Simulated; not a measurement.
# Zn_i in Li₂ZnCl₄: formation energy and charge states

A Zn interstitial, placed in a void with 6 neighbours (Zn_i) in Li₂ZnCl₄ (Fd3̄m), in a supercell of 56 atoms, by PBEsol. Formation energies are given with chemical potentials of the pure elements. For Zn this is the Zn-rich limit, where the defect costs the least; other conditions shift all charge states alike. The solid line is the lowest formation energy, dotted lines continue each charge state, and the slope is the charge.

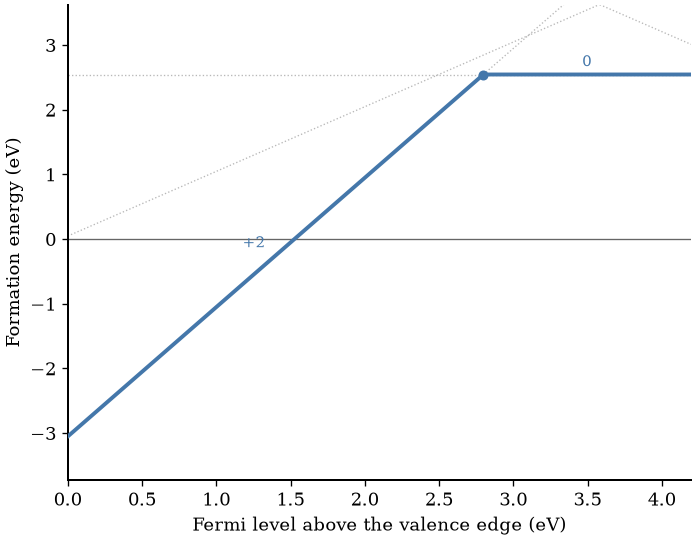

**Which charge state is the lowest with the Fermi level 3.4 eV above the valence edge, and what does the defect cost there?** 0, at 2.54 eV.

**Where is the level ε(+2/0)?** 2.80 eV above the valence edge, which is 1.40 eV below the conduction edge.

**Does it act as a donor or an acceptor when the Fermi level is in the middle of the gap?** As a donor: it is positively charged.

Where a line runs below zero the crystal would take up the defect until the Fermi level has moved. Charge states from +2 to −1 were run. Only this site was run; in some charge states another one may be lower. The corrections for finite cell size reach 1.35 eV. The gap of 4.20 eV is that of PBEsol, which is as a rule too small; with a hybrid functional levels can move by an eV or more too. Whether Li₂ZnCl₄ takes this structure at room conditions isn't tested here.

Values given without a source come from calculations.

Measured cost of this study's runs, whether or not they are used above, all on 4 threads of Arm Neoverse N1, shared host:

| run | level | formula | atoms | charge | k-mesh | cutoff | runs | wall time |
| --- | --- | --- | --- | --- | --- | --- | --- | --- |
| relaxation of atoms | PBEsol, spin-polarised | Li16Zn9Cl32 | 57 | -1 | 1×1×1 | 420 eV | 1 | 17 min |
| relaxation of atoms | PBEsol | Li16Zn9Cl32 | 57 | 0 | 1×1×1 | 420 eV | 1 | 4.4 min |
| relaxation of atoms | PBEsol, spin-polarised | Li16Zn9Cl32 | 57 | +1 | 1×1×1 | 420 eV | 1 | 5.9 min |
| relaxation of atoms | PBEsol | Li16Zn9Cl32 | 57 | +2 | 1×1×1 | 420 eV | 1 | 2.6 min |
| relaxation of atoms | PBEsol | Li2ZnCl4 | 56 | 0 | 1×1×1 | 420 eV | 1 | 26 s |
| SCF and bands | PBEsol | Li2ZnCl4 | 14 | 0 | 5×5×5 | 420 eV | 2 | 25 s each |
| SCF and fields at the nuclei, from a saved state | PBEsol, spin-polarised | Li16Zn9Cl32 | 57 | -1 | 2×2×2 | 420 eV | 1 | 6.1 min |
| SCF, from a saved state | PBEsol | Li16Zn9Cl32 | 57 | 0 | 2×2×2 | 420 eV | 4 | 2.3 to 2.6 min each |
| SCF and fields at the nuclei, from a saved state | PBEsol, spin-polarised | Li16Zn9Cl32 | 57 | +1 | 2×2×2 | 420 eV | 1 | 6.3 min |
| SCF, from a saved state | PBEsol | Li16Zn9Cl32 | 57 | +2 | 2×2×2 | 420 eV | 1 | 2.6 min |
| SCF | PBEsol | Li2ZnCl4 | 56 | 0 | 2×2×2 | 420 eV | 1 | 23 s |
| place-levels (post-processing) | PBEsol | Li16Zn9Cl32 | 57 | 0 | – | – | 1 | 0.76 s |

Each time is that of one step. Some steps read the files of earlier runs, which need not all be listed here.
